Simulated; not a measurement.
# Phonons of Sc

Sc in the cubic space group Fm3̄m; a = 4.472 Å. The plot shows phonons computed with LDA by density-functional perturbation theory on 4 × 4 × 4 wavevectors (a plane-wave cutoff of 1061 eV and 12 × 12 × 12 k-points).

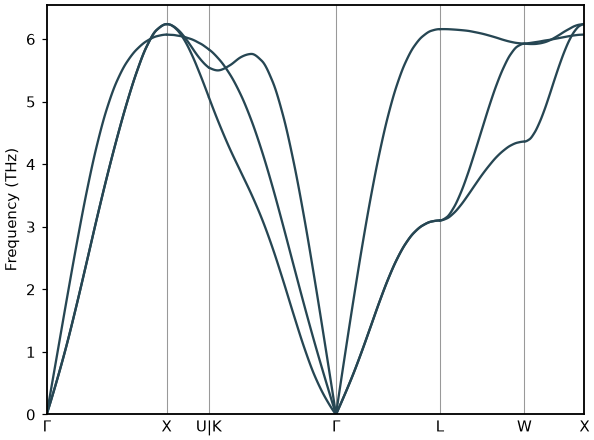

The highest frequency on these lines is 6.24 THz, at X. The slopes of the acoustic branches next to Γ give speeds of sound towards X of 2.8 km/s for the two transverse waves and 4.9 km/s for the longitudinal one. Along Γ–L, for example, the two lowest branches coincide: they are the transverse acoustic pair, which reaches 3.10 THz at L. The zero-point energy comes to 28.5 meV per atom.

Sc normally takes another structure (P6₃/mmc).

The underlying crystal structure is not the ambient form of Sc, or its cell was measured under non-ambient conditions.

Run time: 3.6 min on 4 threads of Arm Neoverse V2, shared host (DFPT phonons and electron-phonon coupling, LDA, Sc, 1 atom, k-mesh 12×12×12, cutoff 1061.2 eV, q-mesh 4×4×4).
